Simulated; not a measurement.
**AlNi: superlattices**

Aim: for AlNi, find the formation energy and gap of short-period superlattices.

Computed with an electronic-structure code (DFT PBE, scalar-relativistic, plane waves, PAW, unless a step's input says otherwise).

3 further runs of the same task are left out: 2 that didn't finish, 1 set aside as unsound or not needed.

### Step 1. Starting point

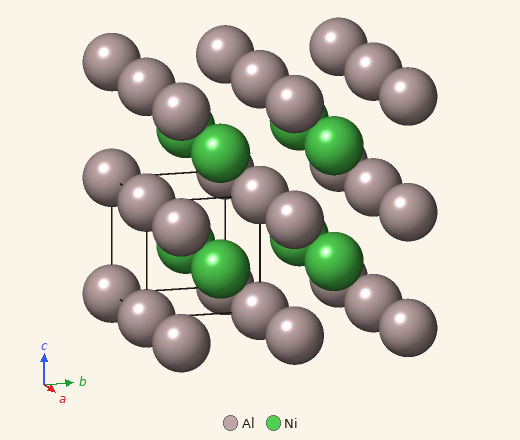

The starting structure, seen slightly off an axis (aluminium light grey, nickel green). 2×2×2 cells are drawn. Atoms on the faces are drawn again on the opposite ones.

Structure file:

```
CELL_PARAMETERS angstrom
2.89308 0.00000 0.00000
0.00000 2.89308 0.00000
0.00000 0.00000 2.89308
ATOMIC_POSITIONS crystal
Al 0.00000 0.00000 0.00000
Ni 0.50000 0.50000 0.50000
```

This cell was relaxed beforehand with the same method: volume 12.11 Å³/atom, gap on the mesh none (metal).

### Step 2. The second end member

GaNi is put into the same structure and relaxed.

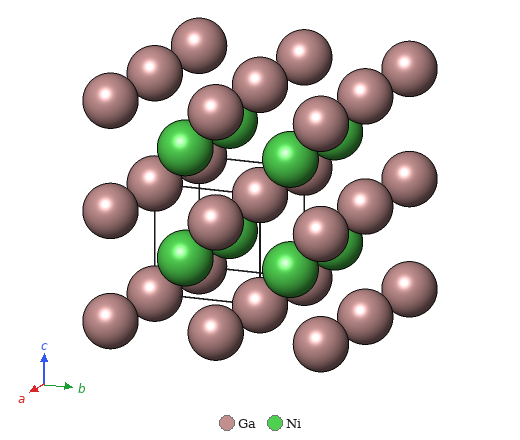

As built, seen slightly off an axis (gallium pink, nickel green). 2×2×2 cells are drawn; atoms on the faces stand again on the opposite ones.

### Step 3. Probe: one point at the start (GaNi)

Input file input.yaml:

```yaml
crystal:
  lattice:
    - [2.8981044991, 0.0, 0.0]
    - [0.0, 2.8981044991, 0.0]
    - [0.0, 0.0, 2.8981044991]
  atoms:
    - { symbol: Ga, position: [0.0, 0.0, 0.0] }
    - { symbol: Ni, position: [0.5, 0.5, 0.5], spin: 2.0 }
basis:
  ecutwfc: 420
kpoints:
  mp_grid: { grid: [6, 6, 6] }
hamiltonian:
  xc: pbe
scf:
  occupations: { method: gaussian, width: 0.1 }
  lower_state_search: "off"
output:
  forces: true
  stress: true
  eigenvalues: true
  populations: true
magnetization:
  spin_polarized: true
```

The run is started by

```
dft run input.yaml --threads 2 --pin off --max-ram 5120MiB --backend cpu --events-out ev --progress --plain --runs-dir out
```

The program printed, shortened:

```text
[...]
SCF converged after 16 iterations
Magnetization: -0.0000 μB (15.5000 up, 15.5000 down)
Absolute magnetization: 0.0000 μB (∫|ρ↑−ρ↓|, with the PAW one-centre terms)
Spin contamination: 0.0000 ħ² per cell (⟨S²⟩ above its minimum at these occupations)
Per-site moments (μB) at R_I (Å): [(-2.1384165812975358e-7, 1.0353057491050628), (-1.3238839219924149e-6, 1.0353057491050628)]
Free energy (F): -9623.421327 eV
[...]
E sigma→0 (E₀):  -9623.417003 eV
Entropy (-TS):   -0.008647 eV (-4.324 meV/atom)
Fermi energy:    16.408091 eV
[...]
--- Forces (eV/Å), atoms counted from 1 ---
  atom   1  Ga    -0.00000000     0.00000000    -0.00000000
  atom   2  Ni     0.00000000     0.00000000    -0.00000000
[...]
--- Stress (GPa, compression-positive) ---
        3.669144       0.000000       0.000000
        0.000000       3.669144       0.000000
        0.000000       0.000000       3.669144
  P = ⅓ Tr σ = 3.6691 GPa (36.691 kbar)
--- Band table (eV; the first three rows and the last of 40) ---
  k-point 0 ↑: bands = ["-86.7611", "-47.1735", "-47.1735", "-47.1735", "1.2247", "1.2247", "1.5516", "1.5516", "1.5516", "4.3475", "13.5800", "13.5800", "15.0532", "15.0532", "15.0532", "21.3562", "21.3562", "21.3562", "26.9021", "26.9021", "27.8997"]
[...]
--- Löwdin populations: 2 sites ---
  site symbol       q [e]    m [muB]
     0     Ga     13.4744    -0.0000
     1     Ni     17.3948    -0.0000
  spilling = 0.004221 (of n_electrons = 31.000000)
```

Run time: 1.4 s. Hardware: 2 threads of Arm Neoverse V2, shared host; peak memory 0.28 GiB.

Read-out: pressure 3.7 GPa, largest force 0.00 eV/Å, gap on this mesh none (metal). The gap decides the next run's mesh: 14×14×14 points.

### Step 4. The relaxation (GaNi)

Input file input.yaml:

```yaml
crystal:
  lattice:
    - [2.8981044991, 0.0, 0.0]
    - [0.0, 2.8981044991, 0.0]
    - [0.0, 0.0, 2.8981044991]
  atoms:
    - { symbol: Ga, position: [0.0, 0.0, 0.0] }
    - { symbol: Ni, position: [0.5, 0.5, 0.5] }
basis:
  ecutwfc: 420
kpoints:
  mp_grid: { grid: [14, 14, 14] }
hamiltonian:
  xc: pbe
scf:
  occupations: { method: gaussian, width: 0.1 }
output:
  forces: true
  stress: true
  eigenvalues: true
  write_density: true
  write_potential: true
  elf: true
  volumetric_format: npy
relax:
  adjacent_minimum: "off"
  f_tol: 0.005
  max_steps: 80
  cell: { stress_tol: 0.05 }
```

The run is started by

```
dft run input.yaml --threads 2 --pin off --max-ram 5120MiB --backend cpu --events-out ev --progress --plain --runs-dir out
```

The program printed:

```text
Warning: RAYON_NUM_THREADS=2 ignored (pool sized by the plan → 2); use --threads N
Engine: dft, aarch64-unknown-linux-gnu
Pseudopotentials: kind: paw
Pseudopotential: Ga, paw, valence charge 13, recommended cutoff 420 eV (normal), Ga.paw
Pseudopotential: Ni, paw, valence charge 18, recommended cutoff 420 eV (normal), Ni.paw
Functional definition: PBE
  parameter kappa = 0.804
  parameter beta = 0.06672455060314922
  exchange = pbe_x(kappa = kappa, mu = beta*pi^2/3)
  correlation = pbe_c(beta = beta)
Crystal: 2 atoms, lattice volume = 24.341 Å³
Basis set: ecut = 420 eV, 461 PW (Γ), exchange–correlation on 40×40×40 points (8 copies of the dense FFT grid, shifted against one another)
Bands: 20, of which v1, the nominal top of the filled ones, is band 16 counted from 1 (15 counted from 0)
Symmetry: 48 space group operations
Space group: Pm-3m (ITA 221), of the structure as read, at distance tolerance 2.9e-5 Å
k-points: 120 of 2744
Non-local potential: Ga, projectors of the file, l = 0: 2, l = 1: 2, l = 2: 3, l = 3: 1
Non-local potential: Ni, projectors of the file, l = 0: 3, l = 1: 2, l = 2: 3, l = 3: 1
PAW form: soft (Blöchl's): semilocal exchange-correlation on the pseudo side does not see the compensation charge
PAW one-centre angular grid: Ga, 590 points (default); XC on 64 Gauss nodes
PAW one-centre angular grid: Ni, 590 points (default); XC on 64 Gauss nodes
Initial density: superposition of atomic densities (neutral atoms: chi_scale 0, normalization atom), corrected by the library's trained network
Initial wavefunctions: pseudopotential atomic-orbital guess
Functional: x = pbe(κ = 0.804, μ = 0.2195149727645171), c = pbe(β = 0.06672455060314922)
SCF iter   1: F=—  HF=-9623.444230 eV  |F-HF|=—  |Δ(HF+E_count)|=         —  Δρ=1.22e-3  dr2=1.04e-4  ethr=1.77e-3  ⟨swp⟩=5.1  Hψ=9903  notcnv=0
preconditioner: auto → none  [metal: Δε(μ)=0.053 eV  Ē_g=15.063 eV  σ=0.100 eV  W_gap=0.27  n_scr=6 (ndim 8)  ℏωp=36.1 eV  f_vac=0.000  D(μ)=0.91/eV (n_scr^D=6)  sad-step TF]
SCF iter   2: F=—  HF=-9623.444387 eV  |F-HF|=—  |Δ(HF+E_count)|=   1.57e-4  Δρ=6.67e-4  dr2=3.21e-5  ethr=3.35e-7  ⟨swp⟩=2.4  Hψ=5437  notcnv=0
SCF iter   3: F=—  HF=-9623.444403 eV  |F-HF|=—  |Δ(HF+E_count)|=   1.57e-5  Δρ=2.74e-4  dr2=1.06e-5  ethr=1.03e-7  ⟨swp⟩=2.7  Hψ=4110  notcnv=0
SCF iter   4: F=—  HF=-9623.444402 eV  |F-HF|=—  |Δ(HF+E_count)|=   1.23e-6  Δρ=1.10e-4  dr2=1.96e-6  ethr=3.43e-8  ⟨swp⟩=1.1  Hψ=2409  notcnv=0
SCF iter   5: F=—  HF=-9623.444401 eV  |F-HF|=—  |Δ(HF+E_count)|=   6.73e-8  Δρ=2.77e-5  dr2=8.78e-8  ethr=6.31e-9  ⟨swp⟩=2.3  Hψ=3204  notcnv=0
SCF iter   6: F=-9623.444401 eV  HF=-9623.444401 eV  |F-HF|=4.09e-8  |Δ(HF+E_count)|=   4.45e-8  Δρ=1.37e-5  dr2=3.58e-8  ethr=2.83e-10  ⟨swp⟩=9.1  Hψ=15507  notcnv=0
SCF 1 converged in 6 iterations: F = -9623.444401 eV  dr2 = 3.58e-8
relax step   1: F+E_penalty+E_count = -9623.44440135 eV  Δ(F+E_penalty+E_count) = +0.000e0 eV  max|allowed force component| = 2.390e-29 eV/Å  Δτ_max = 0.0000 Å  P = +3.303 GPa  Ω = 24.341 Å³  (6 SCF iters, dr2 threshold 1.00e-7 eV, accepted)
Crystal: 2 atoms, lattice volume = 24.661 Å³
Initial density: handed on by an earlier stage of this run
Initial wavefunctions: those handed on with the density
iter 1 solved again at ethr=8.00e-7 eV; its pass at ethr=3.10e-3 eV (dr2=2.48e-4 eV) is discarded
SCF iter   1: F=—  HF=-9623.448764 eV  |F-HF|=—  |Δ(HF+E_count)|=         —  Δρ=7.43e-4  dr2=2.12e-4  ethr=8.00e-7  ⟨swp⟩=2.0  Hψ=12614  notcnv=0
preconditioner: auto → none  [metal: Δε(μ)=0.017 eV  Ē_g=14.973 eV  σ=0.100 eV  W_gap=0.10  n_scr=6 (ndim 8)  ℏωp=35.9 eV  f_vac=0.000  D(μ)=0.94/eV (n_scr^D=6)]
SCF iter   2: F=—  HF=-9623.448707 eV  |F-HF|=—  |Δ(HF+E_count)|=   5.67e-5  Δρ=3.38e-4  dr2=3.07e-5  ethr=6.85e-7  ⟨swp⟩=2.2  Hψ=3095  notcnv=0
SCF iter   3: F=—  HF=-9623.448662 eV  |F-HF|=—  |Δ(HF+E_count)|=   4.52e-5  Δρ=1.20e-4  dr2=3.91e-6  ethr=9.90e-8  ⟨swp⟩=2.0  Hψ=3040  notcnv=0
iter 4 did not close the SCF: its close was put off for the readings that it lacked (scf_convergence_deferred on its scf_iter line)
SCF iter   4: F=-9623.448660 eV  HF=-9623.448660 eV  |F-HF|=4.14e-8  |Δ(HF+E_count)|=   1.85e-6  Δρ=1.92e-5  dr2=3.30e-8  ethr=1.26e-8  ⟨swp⟩=2.0  Hψ=3488  notcnv=0
iter 5 did not close the SCF: its close was put off for the readings that it lacked (scf_convergence_deferred on its scf_iter line)
SCF iter   5: F=-9623.448660 eV  HF=-9623.448660 eV  |F-HF|=1.01e-8  |Δ(HF+E_count)|=   4.99e-8  Δρ=8.30e-6  dr2=1.17e-8  ethr=1.07e-10  ⟨swp⟩=2.4  Hψ=3787  notcnv=0
SCF iter   6: F=-9623.448660 eV  HF=-9623.448660 eV  |F-HF|=1.31e-10  |Δ(HF+E_count)|=  5.28e-10  Δρ=6.57e-7  dr2=1.61e-10  ethr=3.78e-11  ⟨swp⟩=5.0  Hψ=12886  notcnv=0
SCF 2 converged in 6 iterations: F = -9623.448660 eV  dr2 = 1.61e-10
relax step   2: F+E_penalty+E_count = -9623.44866020 eV  Δ(F+E_penalty+E_count) = -4.259e-3 eV  max|allowed force component| = 4.240e-30 eV/Å  Δτ_max = 0.0000 Å  P = +1.176 GPa  Ω = 24.661 Å³  energy of the carried Pulay correction = -1.791e-4 eV  (6 SCF iters, dr2 threshold 2.00e-7 eV, accepted)
Crystal: 2 atoms, lattice volume = 24.841 Å³
iter 1 solved again at ethr=2.42e-7 eV; its pass at ethr=3.10e-3 eV (dr2=7.51e-5 eV) is discarded
SCF iter   1: F=—  HF=-9623.449293 eV  |F-HF|=—  |Δ(HF+E_count)|=         —  Δρ=4.05e-4  dr2=6.49e-5  ethr=2.42e-7  ⟨swp⟩=2.0  Hψ=12603  notcnv=0
preconditioner: auto → none  [metal: Δε(μ)=0.018 eV  Ē_g=14.914 eV  σ=0.100 eV  W_gap=0.10  n_scr=6 (ndim 8)  ℏωp=35.7 eV  f_vac=0.000  D(μ)=0.95/eV (n_scr^D=6)]
SCF iter   2: F=—  HF=-9623.449246 eV  |F-HF|=—  |Δ(HF+E_count)|=   4.77e-5  Δρ=1.88e-4  dr2=9.62e-6  ethr=2.09e-7  ⟨swp⟩=2.2  Hψ=3099  notcnv=0
SCF iter   3: F=—  HF=-9623.449243 eV  |F-HF|=—  |Δ(HF+E_count)|=   2.93e-6  Δρ=6.66e-5  dr2=1.20e-6  ethr=3.10e-8  ⟨swp⟩=2.0  Hψ=3058  notcnv=0
iter 4 did not close the SCF: its close was put off for the readings that it lacked (scf_convergence_deferred on its scf_iter line)
SCF iter   4: F=-9623.449242 eV  HF=-9623.449242 eV  |F-HF|=1.24e-8  |Δ(HF+E_count)|=   5.77e-7  Δρ=1.05e-5  dr2=9.92e-9  ethr=3.86e-9  ⟨swp⟩=2.0  Hψ=3509  notcnv=0
iter 5 did not close the SCF: its close was put off for the readings that it lacked (scf_convergence_deferred on its scf_iter line)
SCF iter   5: F=-9623.449242 eV  HF=-9623.449242 eV  |F-HF|=2.70e-9  |Δ(HF+E_count)|=   1.46e-8  Δρ=4.45e-6  dr2=3.39e-9  ethr=3.20e-11  ⟨swp⟩=2.3  Hψ=3725  notcnv=0
SCF iter   6: F=-9623.449242 eV  HF=-9623.449242 eV  |F-HF|=3.64e-11  |Δ(HF+E_count)|=  2.36e-11  Δρ=3.46e-7  dr2=4.36e-11  ethr=1.09e-11  ⟨swp⟩=5.0  Hψ=12554  notcnv=0
SCF 3 converged in 6 iterations: F = -9623.449242 eV  dr2 = 4.36e-11
relax step   3: F+E_penalty+E_count = -9623.44924209 eV  Δ(F+E_penalty+E_count) = -5.819e-4 eV  max|allowed force component| = 2.787e-29 eV/Å  Δτ_max = 0.0000 Å  P = +0.045 GPa  Ω = 24.841 Å³  energy of the carried Pulay correction = -2.792e-4 eV  (6 SCF iters, dr2 threshold 2.00e-7 eV, accepted)
Initial wavefunctions: pseudopotential atomic-orbital guess (no wavefunctions were taken with the density)
iter 1 solved again at ethr=2.54e-8 eV; its pass at ethr=3.10e-3 eV (dr2=7.89e-6 eV) is discarded
SCF iter   1: F=—  HF=-9623.448876 eV  |F-HF|=—  |Δ(HF+E_count)|=         —  Δρ=1.02e-3  dr2=5.40e-6  ethr=2.54e-8  ⟨swp⟩=3.0  Hψ=17268  notcnv=0
preconditioner: auto → none  [metal: Δε(μ)=0.017 eV  Ē_g=14.910 eV  σ=0.100 eV  W_gap=0.10  n_scr=6 (ndim 8)  ℏωp=35.7 eV  f_vac=0.000  D(μ)=0.95/eV (n_scr^D=6)]
SCF iter   2: F=—  HF=-9623.449354 eV  |F-HF|=—  |Δ(HF+E_count)|=   4.78e-4  Δρ=5.08e-4  dr2=1.40e-6  ethr=1.74e-8  ⟨swp⟩=1.0  Hψ=2400  notcnv=0
SCF iter   3: F=—  HF=-9623.449503 eV  |F-HF|=—  |Δ(HF+E_count)|=   1.48e-4  Δρ=2.87e-5  dr2=7.19e-8  ethr=4.52e-9  ⟨swp⟩=2.0  Hψ=2924  notcnv=0
SCF iter   4: F=—  HF=-9623.449503 eV  |F-HF|=—  |Δ(HF+E_count)|=   1.32e-7  Δρ=3.75e-6  dr2=3.08e-10  ethr=2.32e-10  ⟨swp⟩=2.0  Hψ=3420  notcnv=0
SCF iter   5: F=—  HF=-9623.449503 eV  |F-HF|=—  |Δ(HF+E_count)|=   7.18e-9  Δρ=5.74e-7  dr2=4.51e-11  ethr=1.00e-12  ⟨swp⟩=2.1  Hψ=4066  notcnv=0
SCF iter   6: F=-9623.449503 eV  HF=-9623.449503 eV  |F-HF|=9.09e-12  |Δ(HF+E_count)|=  1.82e-12  Δρ=1.55e-7  dr2=1.20e-12  ethr=1.00e-12  ⟨swp⟩=5.1  Hψ=10268  notcnv=0
SCF 4 converged in 6 iterations: F = -9623.449503 eV  dr2 = 1.20e-12
relax step   4: F+E_penalty+E_count = -9623.44950287 eV  Δ(F+E_penalty+E_count) = -2.608e-4 eV  max|allowed force component| = 1.946e-29 eV/Å  Δτ_max = 0.0000 Å  P = +0.033 GPa  Ω = 24.841 Å³  stress off target by 3.34e-2 GPa  SCF on the basis re-selected at this cell (its energy is not comparable with the rows above)  (6 SCF iters)
basis re-selected at this cell: Δ(F+E_penalty+E_count) = -2.608e-4 eV, ΔP = -0.011 GPa vs the last step (what re-selecting the basis moved, of the pressure what is left beyond the Pulay correction that the steps carried, after the strain that the cell walked since its last selection, with what the two solves' SCF thresholds leave and, on support functions, any second-order correction that the steps lacked; it is no measure of the basis error at this ecutwfc). This SCF's stress stands 3.34e-2 GPa from its target on what of the cell is left free (relax.cell.stress_tol is 5.00e-2 GPa) and its largest allowed force component is 1.95e-29 eV/Å (relax.f_tol is 5.00e-3 eV/Å): within both
SCF converged after 6 iterations
Free energy (F): -9623.449503 eV
Harris-Foulkes:  -9623.449503 eV  (|F-HF|=9.09e-12)
Internal energy: -9623.444768 eV  (E = F + TS)
E sigma→0 (E₀):  -9623.447136 eV
Entropy (-TS):   -0.004735 eV (-2.367 meV/atom)
Fermi energy:    16.071147 eV
--- Per-component energies (eV) ---
  E_band       = -280.841595
  E_kinetic    = 402.213691
  E_local      = -5236.990684  (includes V_loc(G=0)·N_el)
  E_nonlocal   = 1066.382069
  E_hartree    = 2302.143884
  E_xc         = -154.343374
  E_vxc        = -168.113480  (∫ρ·V_xc dr)
  E_paw        = -3625.182079  (= ΣΔE_a)
  E_vpaw       = -948.621354  (= ΣTr[D̂ρ^β])
  E_aug_tail   = 0.000341  (compensation charges beyond the density's cutoff)
  E_ewald      = -4377.668616
  E_smearing   = -0.004735  (= −TS)
  E_closure    = 0.000000  (closes the sum)
  Σ components = -9623.449503   (vs F -9623.449503, Δ=0.00e0)
--- Forces (eV/Å), atoms counted from 1 ---
  atom   1  Ga    -0.00000000    -0.00000000    -0.00000000
  atom   2  Ni     0.00000000    -0.00000000     0.00000000
  max |Σ_I F_I| component: 3.68e-29 eV/Å
--- Stress (GPa, compression-positive) ---
        0.033363      -0.000000       0.000000
        0.000000       0.033363       0.000000
        0.000000       0.000000       0.033363
  P = ⅓ Tr σ = 0.0334 GPa (0.334 kbar)
--- Band table (eV; the first three rows and the last of 120) ---
  k-point 0: bands = ["-87.0859", "-47.4992", "-47.4992", "-47.4992", "0.8326", "0.8326", "1.1412", "1.1412", "1.1412", "4.1088", "13.2816", "13.2816", "14.7138", "14.7138", "14.7138", "20.8828", "20.8828", "20.8828", "26.3842", "26.3842"]
  k-point 1: bands = ["-87.0858", "-47.5001", "-47.4991", "-47.4991", "0.8349", "0.8447", "1.1366", "1.1366", "1.1421", "4.2018", "13.2692", "13.2907", "14.6639", "14.6639", "14.7141", "20.0883", "21.0361", "21.0361", "26.4138", "26.7586"]
  k-point 2: bands = ["-87.0856", "-47.5029", "-47.4989", "-47.4989", "0.8411", "0.8781", "1.1239", "1.1239", "1.1448", "4.4813", "13.1981", "13.3164", "14.5318", "14.5318", "14.7150", "18.5479", "21.4786", "21.4786", "26.5037", "26.9786"]
  k-point 119: bands = ["-87.0824", "-47.5152", "-47.5152", "-47.5152", "0.9042", "0.9042", "0.9042", "1.2857", "1.2857", "11.9665", "11.9665", "11.9665", "15.1811", "15.1811", "16.3838", "19.4805", "19.4805", "19.4805", "20.0340", "20.0340"]
--- Relaxed structure (3 steps of the walk, 3 accepted, 1 SCFs on fresh bases) ---
  F+E_penalty+E_count = -9623.44950287 eV   max|allowed force component| = 1.946e-29 eV/Å   (the final SCF, on the basis selected at the relaxed cell)
  cell:  # Å, volume = 24.8408 Å³
    - [2.9177996832399486, 1.925929944387236e-34, -1.925929944387236e-34]
    - [6.419766481290786e-35, 2.9177996832399486, 0.0]
    - [-1.925929944387236e-34, 0.0, 2.9177996832399486]
  atoms:
    - { symbol: Ga, position: [-8.652970519860421e-38, -1.7305941056027134e-37, -2.5958911583001884e-37] }
    - { symbol: Ni, position: [0.49999999999999994, 0.49999999999999994, 0.49999999999999994] }
```

It took 6.4 s on 2 threads of Arm Neoverse V2, shared host; peak memory 0.36 GiB.

The steps of the relaxation:

```
step  energy from step 1 (eV/cell)  largest force component (eV/Å)  pressure (GPa)  volume (Å³)
   1                        0.0000                          0.0000            3.30        24.34
   2                       -0.0043                          0.0000            1.18        24.66
   3                       -0.0048                          0.0000            0.04        24.84
   4                       -0.0051                          0.0000            0.03        24.84
```

Step 1 is the start. Step 4 repeats the geometry before on a plane-wave basis chosen anew for that cell, so the energy can jump there without any move; the table keeps such jumps.

| input's cell | before | after | change |
| --- | --- | --- | --- |
| a (Å) | 2.898 | 2.918 | +0.7 % |
| b (Å) | 2.898 | 2.918 | +0.7 % |
| c (Å) | 2.898 | 2.918 | +0.7 % |
| volume (Å³/atom) | 12.17 | 12.42 | +2.1 % |

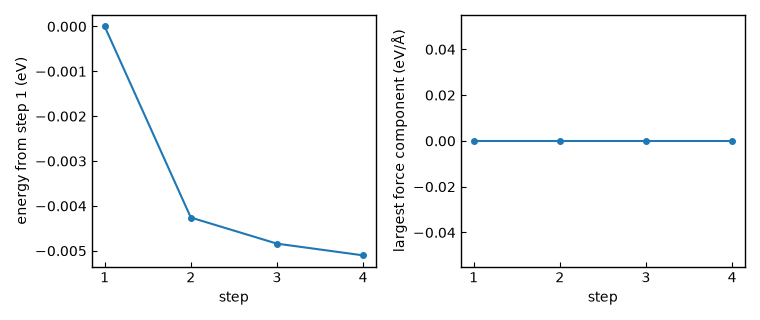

Energy and largest force along the relaxation.

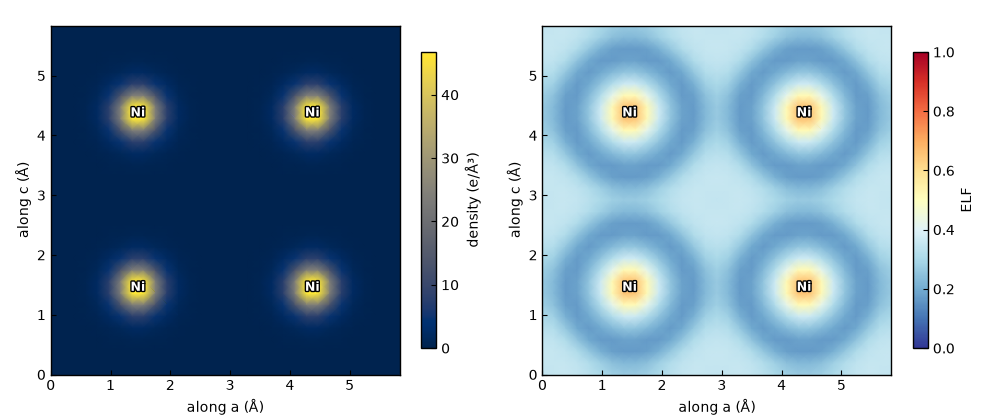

Density (left) and ELF (right) in a lattice plane of the grid's cell (edges 2.92 and 2.92 Å, at 0.500 of the third edge), which holds Ni. Only atoms in the plane are labelled. Both are smooth fields of the valence electrons: close to the nuclei they are not physical.

### Step 5. The same system, input altered

input.yaml, as its differences from that of step 4:

```diff
@@ -16,14 +16,11 @@
   occupations: { method: gaussian, width: 0.1 }
+  max_iter: 60
 output:
   forces: true
+  eigenvalues: true
   stress: true
-  eigenvalues: true
-  write_density: true
-  write_potential: true
-  elf: true
-  volumetric_format: npy
 relax:
   adjacent_minimum: "off"
-  f_tol: 0.005
-  max_steps: 80
+  f_tol: 1.0e-09
+  max_steps: 30
   cell: { stress_tol: 0.05 }
```

The run is started by

```
dft run input.yaml --threads 2 --pin off --max-ram 5120MiB --backend cpu --events-out ev --progress --plain --runs-dir out
```

The program printed, shortened:

```text
Warning: RAYON_NUM_THREADS=2 ignored (pool sized by the plan → 2); use --threads N
[...]
[... 4 set-up lines as earlier in the session ...]
[...]
Crystal: 2 atoms, lattice volume = 24.341 Å³
[...]
  F+E_penalty+E_count = -9623.44950287 eV   max|allowed force component| = 3.599e-30 eV/Å   (the final SCF, on the basis selected at the relaxed cell)
  cell:  # Å, volume = 24.8408 Å³
    - [2.9177996598263034, 4.81482486096809e-34, 1.925929944387236e-34]
    - [7.3827314534844035e-34, 2.9177996598263034, 0.0]
    - [3.2098832406453932e-34, 0.0, 2.9177996598263034]
  atoms:
    - { symbol: Ga, position: [-3.4611882111676523e-37, 3.461188211168046e-37, 1.7305941055775305e-37] }
    - { symbol: Ni, position: [0.5, 0.5, 0.5] }
```

It took 5.7 s on 2 threads of Arm Neoverse V2, shared host; peak memory 0.35 GiB.

### Step 6. A look at that input

This run ends as converged. That alone doesn't make the input a sound one.

Look at the input: relax.f_tol is 1.0e-09. What could go wrong: force tolerance out of reach. No harm here: the energy lies within 1 meV an atom of the sound run's.

To undo it: set relax.f_tol to 0.005.

| run | ending | energy change | pressure (GPa) | gap (eV) | force (eV/Å) | cycles | time |
| --- | --- | --- | --- | --- | --- | --- | --- |
| step 4 | converged | 0 | 0.0 | 0.00 | 0.00 | - | 6.4 s |
| altered | converged | 0.0 meV/atom | 0.0 | 0.00 | 0.00 | - | 5.7 s |

Energy and cycle count are those of the reference, so the change (convergence setting) left the result and the number of cycles as they were.

### Step 7. Next: the 3/3 superlattice along [110]

m/n counts planes of the exchanged element. Cell and atoms relax; the formation energy counts from both relaxed end members (-3189.2644 eV an atom, and -4811.7236 eV an atom for GaNi).

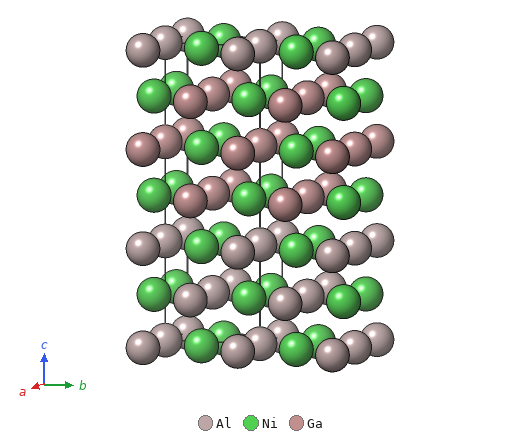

The starting cell, seen slightly off an axis (aluminium light grey, nickel green, gallium pink). 2×2×1 cells are drawn; atoms on the faces stand again on the opposite ones.

[end of part 1 of 4]
